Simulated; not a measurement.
# Infrared lines of TaCuN₂

TaCuN₂, trigonal, space group R3̄m (No. 166), a = 3.122 Å and c = 17.342 Å. The modes were computed with PBEsol by linear response, at the computed lattice constants. Each line is drawn with a width of 8 cm⁻¹, chosen for the plot; the lines are those of transverse modes, and the longitudinal ones of polar modes lie higher.

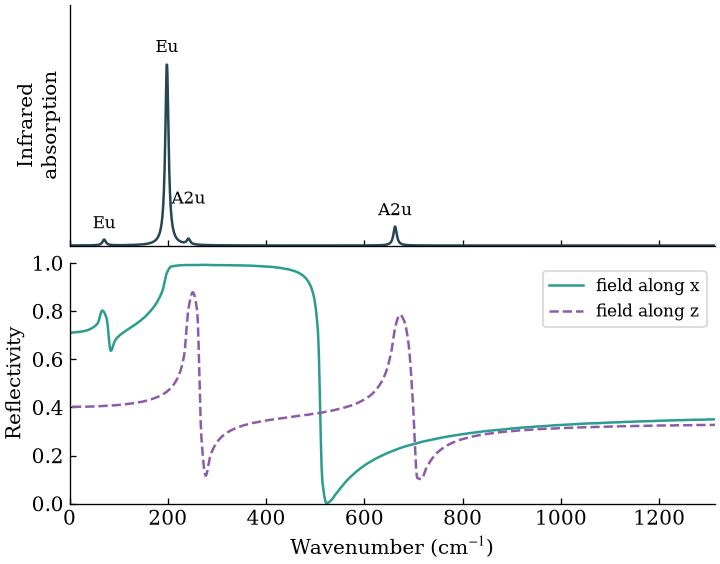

**At which wavenumber is the strongest infrared line?** 198.2 cm⁻¹.

**How many lines does the infrared spectrum show, counting those above 3 % of the strongest?** Four, although there are 9 optical modes at the zone centre.

With the field along x more than 80 % of the light is reflected from about 65 to 65 cm⁻¹ and from about 165 to 500 cm⁻¹: reststrahlen bands. The reflectivity treats each mode as an oscillator whose damping is assumed to be 2 % of its frequency.

Run time: 14 min on 4 threads of Arm Neoverse N1, shared host (DFPT phonons, PBEsol, TaCuN2, 4 atoms, k-mesh 12×12×12, cutoff 420 eV).
